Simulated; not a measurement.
## Charge state 0 of I_O in LiLaO2 (P2_1/c)

One charge state (0) of a substitutional impurity in LiLaO2 (P2_1/c), run in a cell of 64 host atoms with 1 O taken out and 1 I put in.

Program: an electronic-structure code. Level of theory: plane-wave PAW DFT, PBEsol; relaxation and single points of a defect supercell. Results are calculated unless marked as measured.

## 1. Set-up

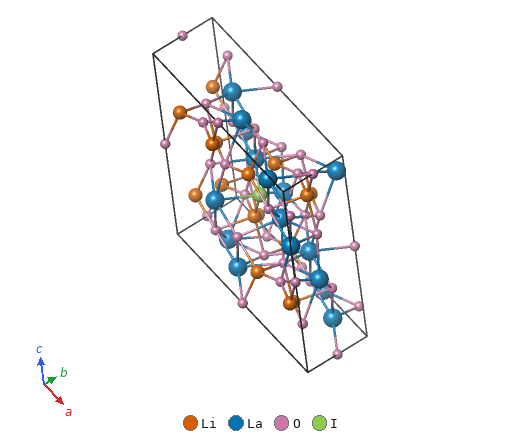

Start, viewed slightly off an axis; lithium orange, lanthanum blue, oxygen pink, iodine green. Bonds to atoms that aren't drawn are left out. Some periodic images of atoms are drawn too.

The cell holds 64 atoms: 16 Li, 16 La, 31 O and 1 I. Cell: a = 10.981 Å, b = 9.563 Å, c = 10.981 Å, α = 111.2°, β = 111.8°, γ = 111.1°. It derives from LiLaO2 (space group P2_1/c). Nearest the centre at fractional (0.417, 0.315, 0.529): I57 at 0.00 Å, Li1 at 1.91 Å, Li7 at 1.99 Å, La23 at 2.41 Å, La25 at 2.45 Å, La17 at 2.50 Å, Li12 at 2.87 Å, O40 at 3.02 Å.

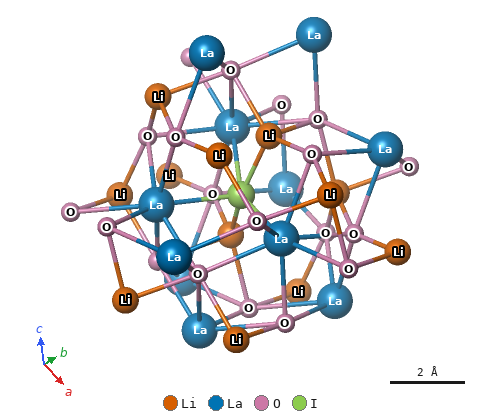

The atoms within 5 Å of the centre.

Known beforehand: the electronic dielectric constant, (4.50, 4.58, 4.51), and the static one, principal values (19.87, 20.07, 24.42), from a response run on this crystal (DFPT, PBEsol) at that run's own cell.

The cell's shortest repeat is 9.6 Å.

The total moment is held at 1 μB.

## 2. Relaxing the atoms, PBEsol

Each atom starts 0.05 Å or so off its site in a random direction. Forces are taken at one point at (¼, ¼, ¼). The electron count is odd, so at least one spin is unpaired; this run locks the moment at 1 μB.

File q0_M1.relax/input.yaml:

```yaml
crystal:
  lattice:
    - [-7.10172383, 6.15869257, 5.67639954]
    - [4.55785073, -6.15869257, 5.72242795]
    - [7.10172383, 6.15869257, -5.67639954]
  atoms:
    - { symbol: Li, position: [0.33570452, 0.3238903, 0.34722589] }
    - { symbol: Li, position: [0.33570452, 0.8238903, 0.84722589] }
    - { symbol: Li, position: [0.83570452, 0.3238903, 0.84722589] }
    - { symbol: Li, position: [0.83570452, 0.8238903, 0.34722589] }
    - { symbol: Li, position: [0.02333559, 0.4261097, 0.26181421] }
    - { symbol: Li, position: [0.02333559, 0.9261097, 0.76181421] }
    - { symbol: Li, position: [0.52333559, 0.4261097, 0.76181421] }
    - { symbol: Li, position: [0.52333559, 0.9261097, 0.26181421] }
    - { symbol: Li, position: [0.16429548, 0.1761097, 0.65277411] }
    - { symbol: Li, position: [0.16429548, 0.6761097, 0.15277411] }
    - { symbol: Li, position: [0.66429548, 0.1761097, 0.15277411] }
    - { symbol: Li, position: [0.66429548, 0.6761097, 0.65277411] }
    - { symbol: Li, position: [0.47666441, 0.0738903, 0.73818579] }
    - { symbol: Li, position: [0.47666441, 0.5738903, 0.23818579] }
    - { symbol: Li, position: [0.97666441, 0.0738903, 0.23818579] }
    - { symbol: Li, position: [0.97666441, 0.5738903, 0.73818579] }
    - { symbol: La, position: [0.31346854, 0.49787746, 0.61403179] }
    - { symbol: La, position: [0.31346854, 0.99787746, 0.11403179] }
    - { symbol: La, position: [0.81346854, 0.49787746, 0.11403179] }
    - { symbol: La, position: [0.81346854, 0.99787746, 0.61403179] }
    - { symbol: La, position: [0.11615433, 0.25212254, 0.06559107] }
    - { symbol: La, position: [0.11615433, 0.75212254, 0.56559107] }
    - { symbol: La, position: [0.61615433, 0.25212254, 0.56559107] }
    - { symbol: La, position: [0.61615433, 0.75212254, 0.06559107] }
    - { symbol: La, position: [0.18653146, 0.00212254, 0.38596821] }
    - { symbol: La, position: [0.18653146, 0.50212254, 0.88596821] }
    - { symbol: La, position: [0.68653146, 0.00212254, 0.88596821] }
    - { symbol: La, position: [0.68653146, 0.50212254, 0.38596821] }
    - { symbol: La, position: [0.38384567, 0.24787746, 0.93440893] }
    - { symbol: La, position: [0.38384567, 0.74787746, 0.43440893] }
    - { symbol: La, position: [0.88384567, 0.24787746, 0.43440893] }
    - { symbol: La, position: [0.88384567, 0.74787746, 0.93440893] }
    - { symbol: O, position: [0.12729314, 0.05250471, 0.16469353] }
    - { symbol: O, position: [0.12729314, 0.55250471, 0.66469353] }
    - { symbol: O, position: [0.62729314, 0.05250471, 0.66469353] }
    - { symbol: O, position: [0.62729314, 0.55250471, 0.16469353] }
    - { symbol: O, position: [0.11218881, 0.19749529, 0.82478842] }
    - { symbol: O, position: [0.11218881, 0.69749529, 0.32478842] }
    - { symbol: O, position: [0.61218881, 0.19749529, 0.32478842] }
    - { symbol: O, position: [0.61218881, 0.69749529, 0.82478842] }
    - { symbol: O, position: [0.37270686, 0.44749529, 0.83530647] }
    - { symbol: O, position: [0.37270686, 0.94749529, 0.33530647] }
    - { symbol: O, position: [0.87270686, 0.44749529, 0.33530647] }
    - { symbol: O, position: [0.87270686, 0.94749529, 0.83530647] }
    - { symbol: O, position: [0.38781119, 0.30250471, 0.17521158] }
    - { symbol: O, position: [0.38781119, 0.80250471, 0.67521158] }
    - { symbol: O, position: [0.88781119, 0.30250471, 0.67521158] }
    - { symbol: O, position: [0.88781119, 0.80250471, 0.17521158] }
    - { symbol: O, position: [0.08328271, 0.18499896, 0.47130777] }
    - { symbol: O, position: [0.08328271, 0.68499896, 0.97130777] }
    - { symbol: O, position: [0.58328271, 0.18499896, 0.97130777] }
    - { symbol: O, position: [0.58328271, 0.68499896, 0.47130777] }
    - { symbol: O, position: [0.28630881, 0.06500104, 0.64828375] }
    - { symbol: O, position: [0.28630881, 0.56500104, 0.14828375] }
    - { symbol: O, position: [0.78630881, 0.06500104, 0.14828375] }
    - { symbol: O, position: [0.78630881, 0.56500104, 0.64828375] }
    - { symbol: O, position: [0.41671729, 0.31500104, 0.52869223] }
    - { symbol: O, position: [0.41671729, 0.81500104, 0.02869223] }
    - { symbol: O, position: [0.91671729, 0.31500104, 0.02869223] }
    - { symbol: O, position: [0.91671729, 0.81500104, 0.52869223] }
    - { symbol: O, position: [0.21369119, 0.43499896, 0.35171625] }
    - { symbol: O, position: [0.21369119, 0.93499896, 0.85171625] }
    - { symbol: O, position: [0.71369119, 0.43499896, 0.85171625] }
    - { symbol: O, position: [0.71369119, 0.93499896, 0.35171625] }
  supercell: [1, 1, 1]
  defects: [{ substitution: { at: 56, symbol: I } }]
basis:
  ecutwfc: 420
  xc_grid: 2
hamiltonian:
  xc: pbesol
kpoints:
  mp_grid: { grid: [1, 1, 1], shift: [0.25, 0.25, 0.25] }
magnetization:
  spin_polarized: true
  initial_magnetization: 1
  spin_locking: { lock_magnetization: hard }
scf:
  occupations: { method: fixed }
  max_iter: 100
output:
  forces: true
  charged_corrections:
    epsilon: [4.5, 4.58, 4.51]
    static_epsilon: [[20.94, 0.0, 1.74], [0.0, 19.87, 0.0], [1.74, 0.0, 23.55]]
relax:
  f_tol: 0.02
  max_steps: 80
  random_displacement: { amplitude: 0.05, seed: 616 }
checkpoint:
  write: "../q0_M1.relax.run"
  compress: false
  write_wavefunctions: true
  write_every: 100000
```

Run with:

```
$ dft run input.yaml --threads 4 --pin off --max-ram 7536MiB --backend cpu --events-out ev --progress --plain --runs-dir out
```

Numbers of over 12 decimals in the logs are rounded to 6 here.

The program printed:

```text
[... repeated set-up lines and file paths are left out, and long positions are rounded to six places ...]
Engine: dft, aarch64-unknown-linux-gnu
Pseudopotentials: kind: paw
Pseudopotential: Li, paw, valence charge 3, recommended cutoff 420 eV (normal), Li.paw
Pseudopotential: La, paw, valence charge 11, recommended cutoff 420 eV (normal), La.paw
Pseudopotential: O, paw, valence charge 6, recommended cutoff 420 eV (normal), O.paw
Pseudopotential: I, paw, valence charge 17, recommended cutoff 420 eV (normal), I.paw
Functional definition: PBEsol
  exchange = pbesol_x
  correlation = pbesol_c
Crystal: 64 atoms, lattice volume = 819.245 Å³
Basis set: ecut = 420 eV, 16015 PW (Γ), exchange–correlation on 150×128×150 points (8 copies of the dense FFT grid, shifted against one another)
Bands: 278, of which v1, the nominal top of the filled ones, is band 214 counted from 1 (213 counted from 0)
Symmetry: 1 space group operations
k-points: 1
Non-local potential: Li, projectors of the file, l = 0: 3, l = 1: 2, l = 2: 1
Non-local potential: La, projectors of the file, l = 0: 3, l = 1: 2, l = 2: 2, l = 3: 3
Non-local potential: O, projectors of the file, l = 0: 2, l = 1: 2, l = 2: 1
Non-local potential: I, projectors of the file, l = 0: 2, l = 1: 2, l = 2: 2, l = 3: 2
PAW form: soft (Blöchl's): semilocal exchange-correlation on the pseudo side does not see the compensation charge
PAW frozen core: La, regenerated for the run's functional, and the local potential with it (the file was generated under x = pbe(κ = 0.804, μ = 0.219515), c = pbe(β = 0.066725))
PAW frozen core: O, regenerated for the run's functional, and the local potential with it (the file was generated under x = pbe(κ = 0.804, μ = 0.219515), c = pbe(β = 0.066725))
PAW frozen core: I, regenerated for the run's functional, and the local potential with it (the file was generated under x = pbe(κ = 0.804, μ = 0.219515), c = pbe(β = 0.066725))
PAW one-centre angular grid: Li, 110 points (default); XC on 64 Gauss nodes
PAW one-centre angular grid: La, 590 points (default); XC on 64 Gauss nodes
PAW one-centre angular grid: O, 110 points (default); XC on 64 Gauss nodes
PAW one-centre angular grid: I, 590 points (default); XC on 64 Gauss nodes
Initial density: superposition of atomic densities (chi_scale 0.1, normalization cell, long waves kept (reshape's long-wave potential 0.05 eV rms))
Starting moments: Σ|m| = 1 μB on 64 of 64 sites
Initial wavefunctions: pseudopotential atomic-orbital guess
Functional: x = pbesol(κ = 0.804, μ = 0.123457), c = pbesol(β = 0.046)
SCF iter   1: F=—  HF=-126741.872468 eV  |F-HF|=—  |Δ(HF+E_count)|=         —  Δρ=3.71e-2 (↑3.71e-2 ↓3.46e-2)  dr2=4.63e1  dr2_m=1.21e-1  M=1.000 μB ∫|m|=1.049 μB  β_m=0.30  ethr=3.10e-3  ⟨swp⟩=6.0  Hψ=1970  notcnv=0  defer=122
preconditioner: auto → Resta (q_TF=auto, 2.448 Å⁻¹)  ε∞=6.0  [insulator: Δε(μ)=0.159 eV  Ē_g=10.943 eV  n_scr=206 (ndim 8)  ℏωp=24.4 eV  f_vac=0.000  ε∞_Penn≈6.0]
spin=Collinear: Resta preconditioning applied to the charge; magnetization (m = ρ↑ − ρ↓) channel mixes plain (no charge-response kernel on spin).
SCF iter   2: F=—  HF=-126734.598138 eV  |F-HF|=—  |Δ(HF+E_count)|=    7.27e0  Δρ=1.50e-2 (↑1.50e-2 ↓1.48e-2)  dr2=9.42e0  dr2_m=2.57e-2  M=1.000 μB ∫|m|=1.024 μB  β_m=0.37  ethr=3.10e-3  ⟨swp⟩=5.0  Hψ=942  notcnv=0  defer=124
SCF iter   3: F=—  HF=-126733.762969 eV  |F-HF|=—  |Δ(HF+E_count)|=   8.35e-1  Δρ=9.03e-3 (↑8.95e-3 ↓9.03e-3)  dr2=3.64e0  dr2_m=8.59e-3  M=1.000 μB ∫|m|=1.032 μB  β_m=0.64  ethr=2.21e-3  ⟨swp⟩=4.5  Hψ=596  notcnv=0  defer=125
SCF iter   4: F=—  HF=-126733.455632 eV  |F-HF|=—  |Δ(HF+E_count)|=   3.07e-1  Δρ=2.39e-3 (↑2.39e-3 ↓2.38e-3)  dr2=2.05e-1  dr2_m=5.39e-4  M=1.000 μB ∫|m|=1.071 μB  β_m=0.69  ethr=8.52e-4  ⟨swp⟩=5.5  Hψ=829  notcnv=0  defer=124
SCF iter   5: F=—  HF=-126733.463036 eV  |F-HF|=—  |Δ(HF+E_count)|=   7.40e-3  Δρ=1.46e-3 (↑1.46e-3 ↓1.41e-3)  dr2=6.89e-2  dr2_m=7.59e-5  M=1.000 μB ∫|m|=1.073 μB  β_m=0.68  ethr=4.79e-5  ⟨swp⟩=5.0  Hψ=969  notcnv=0  defer=125
SCF iter   6: F=—  HF=-126733.463791 eV  |F-HF|=—  |Δ(HF+E_count)|=   7.55e-4  Δρ=4.16e-4 (↑4.16e-4 ↓3.91e-4)  dr2=5.23e-3  dr2_m=4.39e-5  M=1.000 μB ∫|m|=1.075 μB  β_m=0.74  ethr=1.61e-5  ⟨swp⟩=5.0  Hψ=767  notcnv=0  defer=125
SCF iter   7: F=—  HF=-126733.465066 eV  |F-HF|=—  |Δ(HF+E_count)|=   1.27e-3  Δρ=1.77e-4 (↑1.77e-4 ↓1.73e-4)  dr2=1.11e-3  dr2_m=2.19e-6  M=1.000 μB ∫|m|=1.074 μB  β_m=0.79  ethr=1.22e-6  ⟨swp⟩=3.5  Hψ=950  notcnv=0  defer=125
SCF iter   8: F=—  HF=-126733.465259 eV  |F-HF|=—  |Δ(HF+E_count)|=   1.93e-4  Δρ=5.86e-5 (↑5.86e-5 ↓5.53e-5)  dr2=1.22e-4  dr2_m=4.47e-7  M=1.000 μB ∫|m|=1.074 μB  β_m=0.86  ethr=2.61e-7  ⟨swp⟩=2.5  Hψ=784  notcnv=0  defer=125
SCF iter   9: F=—  HF=-126733.465281 eV  |F-HF|=—  |Δ(HF+E_count)|=   2.23e-5  Δρ=4.97e-5 (↑4.97e-5 ↓4.97e-5)  dr2=7.18e-5  dr2_m=2.98e-8  M=1.000 μB ∫|m|=1.074 μB  β_m=0.72  ethr=2.86e-8  ⟨swp⟩=2.5  Hψ=793  notcnv=0  defer=125
SCF iter  10: F=-126733.465269 eV  HF=-126733.465270 eV  |F-HF|=2.10e-7  |Δ(HF+E_count)|=   1.19e-5  Δρ=1.04e-5 (↑1.04e-5 ↓1.02e-5)  dr2=3.66e-6  dr2_m=2.14e-8  M=1.000 μB ∫|m|=1.074 μB  ethr=2.34e-9  ⟨swp⟩=4.0  Hψ=1762  notcnv=0
SCF 1 converged in 10 iterations: F = -126733.465269 eV  dr2 = 3.66e-6
  greatest PAW one-centre occupation: 1.001 electrons in one spin orbital (limit 2), on the Li atom at site 0 (counted from 0), in its partial waves of l = 0
relax step   1: F+E_penalty+E_count = -126733.46526942 eV  Δ(F+E_penalty+E_count) = +0.000e0 eV  max|allowed force component| = 9.992e0 eV/Å  Δτ_max = 0.0000 Å  (10 SCF iters, dr2 threshold 1.00e-5 eV, accepted)
[... the SCF cycles and remarks between the steps are left out from here to the last step ...]
relax step   2: F+E_penalty+E_count = -126738.95823667 eV  Δ(F+E_penalty+E_count) = -5.493e0 eV  max|allowed force component| = 5.768e0 eV/Å  Δτ_max = 0.1950 Å  (7 SCF iters, dr2 threshold 1.00e-4 eV, accepted)
relax step   3: F+E_penalty+E_count = -126741.62126318 eV  Δ(F+E_penalty+E_count) = -2.663e0 eV  max|allowed force component| = 2.381e0 eV/Å  Δτ_max = 0.1947 Å  (7 SCF iters, dr2 threshold 1.00e-4 eV, accepted)
relax step   4: F+E_penalty+E_count = -126742.51226170 eV  Δ(F+E_penalty+E_count) = -8.910e-1 eV  max|allowed force component| = 1.076e0 eV/Å  Δτ_max = 0.2000 Å  (7 SCF iters, dr2 threshold 1.00e-4 eV, accepted)
relax step   5: F+E_penalty+E_count = -126742.78956582 eV  Δ(F+E_penalty+E_count) = -2.773e-1 eV  max|allowed force component| = 4.389e-1 eV/Å  Δτ_max = 0.1968 Å  (7 SCF iters, dr2 threshold 1.00e-4 eV, accepted)
[...]
relax step   8: F+E_penalty+E_count = -126743.05888633 eV  Δ(F+E_penalty+E_count) = -5.265e-2 eV  max|allowed force component| = 1.979e-1 eV/Å  Δτ_max = 0.0907 Å  (6 SCF iters, dr2 threshold 1.64e-5 eV, accepted)
relax step   9: F+E_penalty+E_count = -126743.14576072 eV  Δ(F+E_penalty+E_count) = -8.687e-2 eV  max|allowed force component| = 1.201e-1 eV/Å  Δτ_max = 0.2000 Å  (7 SCF iters, dr2 threshold 1.66e-5 eV, accepted)
relax step  10: F+E_penalty+E_count = -126743.16340108 eV  Δ(F+E_penalty+E_count) = -1.764e-2 eV  max|allowed force component| = 2.024e-1 eV/Å  Δτ_max = 0.1953 Å  (7 SCF iters, dr2 threshold 5.31e-6 eV, accepted)
relax step  11: F+E_penalty+E_count = -126743.22010040 eV  Δ(F+E_penalty+E_count) = -5.670e-2 eV  max|allowed force component| = 1.290e-1 eV/Å  Δτ_max = 0.2000 Å  (7 SCF iters, dr2 threshold 1.51e-5 eV, accepted)
relax step  12: F+E_penalty+E_count = -126743.21285718 eV  Δ(F+E_penalty+E_count) = +7.243e-3 eV  max|allowed force component| = 2.068e-1 eV/Å  Δτ_max = 0.1853 Å  (7 SCF iters, dr2 threshold 6.76e-6 eV, rejected (line search))
relax step  13: F+E_penalty+E_count = -126743.23841888 eV  Δ(F+E_penalty+E_count) = -1.832e-2 eV  max|allowed force component| = 5.092e-2 eV/Å  Δτ_max = 0.0925 Å  (8 SCF iters, accepted)
relax step  14: F+E_penalty+E_count = -126743.24264682 eV  Δ(F+E_penalty+E_count) = -4.228e-3 eV  max|allowed force component| = 5.382e-2 eV/Å  Δτ_max = 0.1000 Å  (7 SCF iters, dr2 threshold 4.04e-7 eV, accepted)
relax step  15: F+E_penalty+E_count = -126743.24424387 eV  Δ(F+E_penalty+E_count) = -1.597e-3 eV  max|allowed force component| = 6.121e-2 eV/Å  Δτ_max = 0.0279 Å  (6 SCF iters, dr2 threshold 4.51e-7 eV, accepted)
relax step  16: F+E_penalty+E_count = -126743.24404327 eV  Δ(F+E_penalty+E_count) = +2.006e-4 eV  max|allowed force component| = 3.156e-2 eV/Å  Δτ_max = 0.0136 Å  (5 SCF iters, dr2 threshold 3.75e-6 eV, rejected (line search))
relax step  17: F+E_penalty+E_count = -126743.24498706 eV  Δ(F+E_penalty+E_count) = -7.432e-4 eV  max|allowed force component| = 2.549e-2 eV/Å  Δτ_max = 0.0067 Å  (7 SCF iters, accepted)
SCF iter   1: F=—  HF=-126743.245197 eV  |F-HF|=—  |Δ(HF+E_count)|=         —  Δρ=8.22e-5 (↑8.22e-5 ↓8.09e-5)  dr2=2.48e-4  dr2_m=9.61e-7  M=1.000 μB ∫|m|=1.066 μB  β_m=0.30  ethr=7.21e-7  ⟨swp⟩=5.0  Hψ=892  notcnv=0  defer=125
SCF iter   2: F=—  HF=-126743.245176 eV  |F-HF|=—  |Δ(HF+E_count)|=   2.09e-5  Δρ=5.38e-5 (↑5.38e-5 ↓5.34e-5)  dr2=1.06e-4  dr2_m=4.43e-7  M=1.000 μB ∫|m|=1.066 μB  β_m=0.54  ethr=5.80e-8  ⟨swp⟩=1.0  Hψ=572  notcnv=0  defer=125
SCF iter   3: F=—  HF=-126743.245159 eV  |F-HF|=—  |Δ(HF+E_count)|=   1.71e-5  Δρ=1.72e-5 (↑1.69e-5 ↓1.72e-5)  dr2=1.07e-5  dr2_m=2.28e-8  M=1.000 μB ∫|m|=1.066 μB  β_m=0.54  ethr=2.47e-8  ⟨swp⟩=2.0  Hψ=729  notcnv=0  defer=124
SCF iter   4: F=—  HF=-126743.245206 eV  |F-HF|=—  |Δ(HF+E_count)|=   4.77e-5  Δρ=5.16e-6 (↑5.16e-6 ↓5.15e-6)  dr2=1.12e-6  dr2_m=5.39e-9  M=1.000 μB ∫|m|=1.066 μB  β_m=0.73  ethr=2.50e-9  ⟨swp⟩=2.0  Hψ=635  notcnv=0  defer=123
SCF iter   5: F=—  HF=-126743.245206 eV  |F-HF|=—  |Δ(HF+E_count)|=   9.99e-8  Δρ=1.97e-6 (↑1.95e-6 ↓1.97e-6)  dr2=1.25e-7  dr2_m=1.89e-10  M=1.000 μB ∫|m|=1.066 μB  β_m=0.73  ethr=2.62e-10  ⟨swp⟩=2.5  Hψ=870  notcnv=0  defer=123
SCF iter   6: F=-126743.245206 eV  HF=-126743.245206 eV  |F-HF|=2.43e-8  |Δ(HF+E_count)|=  2.04e-10  Δρ=1.16e-6 (↑1.16e-6 ↓1.16e-6)  dr2=3.98e-8  dr2_m=3.76e-11  M=1.000 μB ∫|m|=1.066 μB  ethr=2.34e-11  ⟨swp⟩=3.5  Hψ=1419  notcnv=0
SCF 18 converged in 6 iterations: F = -126743.245206 eV  dr2 = 3.98e-8
relax step  18: F+E_penalty+E_count = -126743.24520629 eV  Δ(F+E_penalty+E_count) = -2.192e-4 eV  max|allowed force component| = 9.803e-3 eV/Å  Δτ_max = 0.0035 Å  (6 SCF iters, accepted)
NSCF: frozen V_eff on 1 k-points
the band table was solved once a step of the walk had ended and its energy, with any forces and stress, was formed, with the checks that follow a solve (2833 applications of the Hamiltonian). They found nothing against the state; [...]
SCF converged after 6 iterations
Stability checked in part: among states of this total moment the steps that led to this state did not find it unstable. No probe was made; neither looks for a lower state of another moment (fixed_total_moment; see scf.lower_state_search)
Magnetization: 1.0000 μB (214.0000 up, 213.0000 down)
Absolute magnetization: 1.0726 μB (∫|ρ↑−ρ↓|, with the PAW one-centre terms)
Spin contamination: 0.0018 ħ² per cell (⟨S²⟩ above its minimum at these occupations)
Per-site moments (μB) at R_I (Å): [(0.000228267, 0.766369), (0.000731256, 0.807814), (8.356596969727753e-5, 0.805196), [... 61 left out ...]
Free energy (F): -126743.245206 eV
Harris-Foulkes:  -126743.245206 eV  (|F-HF|=2.43e-8)
Internal energy: -126743.245206 eV  (E = F + TS)
E sigma→0 (E₀):  -126743.245206 eV
Fermi energy:    12.495623 (↑ 12.495623, ↓ 9.008495) eV
--- Per-component energies (eV) ---
  E_band       = -1433.343735
  E_kinetic    = 9116.572654
  E_local      = -17136.854847  (includes V_loc(G=0)·N_el)
  E_nonlocal   = 2453.130090
  E_hartree    = 6287.064045
  E_xc         = -4823.959931
  E_vxc        = -5675.527347  (∫ρ·V_xc dr)
  E_paw        = -95043.998681  (= ΣΔE_a)
  E_vpaw       = -2764.866190  (= ΣTr[D̂ρ^β])
  E_aug_tail   = 0.075197  (compensation charges beyond the density's cutoff)
  E_ewald      = -27599.491953
  E_core_change = 4.218219  (= ΣΔE_core)
  E_smearing   = -0.000000  (= −TS)
  E_closure    = -0.000000  (closes the sum)
  Σ components = -126743.245206   (vs F -126743.245206, Δ=0.00e0)
--- Forces (eV/Å), atoms counted from 1 ---
  atom   1  Li     0.00102902    -0.00269683     0.00752503
  atom   2  Li     0.00216106    -0.00056684     0.00391583
  [... 4 atoms left out ...]
  atom   7  Li     0.00157109    -0.00295613     0.00334069
  [... 4 atoms left out ...]
  atom  12  Li     0.00091825    -0.00031606    -0.00400542
  [... 4 atoms left out ...]
  atom  17  La    -0.00162900     0.00186458     0.00229630
  [... 5 atoms left out ...]
  atom  23  La    -0.00302657    -0.00147397    -0.00326088
  [... 1 atom left out ...]
  atom  25  La     0.00598163     0.00330512     0.00253202
  [... 14 atoms left out ...]
  atom  40  O     -0.00213508    -0.00174105    -0.00010237
  [... 1 atom left out ...]
  atom  42  O      0.00064529     0.00312807    -0.00209912
  [... 6 atoms left out ...]
  atom  49  O     -0.00083503     0.00022882     0.00143798
  [... 7 atoms left out ...]
  atom  57  I     -0.00774907     0.00980261    -0.00292873
  [... 7 atoms left out ...]
  max |Σ_I F_I| component: 4.91e-5 eV/Å
--- Band table (eV) ---
  k-point 0 ↑: bands = ["-35.0905", "-35.0824", "-35.0726", "-35.0578", [... 270 left out ...] "14.5003", "14.5047", "14.5134", "14.5255"]
  k-point 0 ↓: bands = ["-35.0902", "-35.0810", "-35.0717", "-35.0577", [... 270 left out ...] "14.5099", "14.5171", "14.5242", "14.5368"]
--- Relaxed structure (18 steps of the walk, 16 accepted, 0 SCFs on fresh bases) ---
  F+E_penalty+E_count = -126743.24520629 eV   max|allowed force component| = 9.803e-3 eV/Å
  atoms:
    - { symbol: Li, position: [0.283494, 0.298642, 0.285858] }
    - { symbol: Li, position: [0.375742, 0.895804, 0.876533] }
    [... 4 atoms left out ...]
    - { symbol: Li, position: [0.534829, 0.437169, 0.797847] }
    [... 4 atoms left out ...]
    - { symbol: Li, position: [0.672735, 0.703114, 0.651488] }
    [... 4 atoms left out ...]
    - { symbol: La, position: [0.312169, 0.530119, 0.638825] }
    [... 5 atoms left out ...]
    - { symbol: La, position: [0.640017, 0.208388, 0.572513] }
    [... 1 atom left out ...]
    - { symbol: La, position: [0.159635, -0.026738, 0.371027] }
    [... 14 atoms left out ...]
    - { symbol: O, position: [0.624155, 0.709168, 0.847392] }
    [... 1 atom left out ...]
    - { symbol: O, position: [0.372455, 0.937650, 0.338905] }
    [... 6 atoms left out ...]
    - { symbol: O, position: [0.095197, 0.196887, 0.472678] }
    [... 7 atoms left out ...]
    - { symbol: I, position: [0.461107, 0.363265, 0.523276] }
    [... 7 atoms left out ...]
```

Run time: 5.5 min. Hardware: 4 threads of Arm Neoverse V2, shared host; peak memory 2.7 GiB.

(Part 1 of 2 ends here.)

[Logs are printed without paths, hosts, clocks, repeated set-up lines and the standing remarks that a program may print on its own settings, such as how far it seeks lower states.]

[Hosts, paths, dates, database ids (printed as entryN), source tags and the programs' standing remarks are cut or masked in the printed files.]

[A defect's name tells the site on which it was built; relaxed atoms can leave that site.]

[For some hosts the program warned that the k-mesh of the response run may be too coarse for force constants and the static dielectric constant; such warnings are not shown here.]
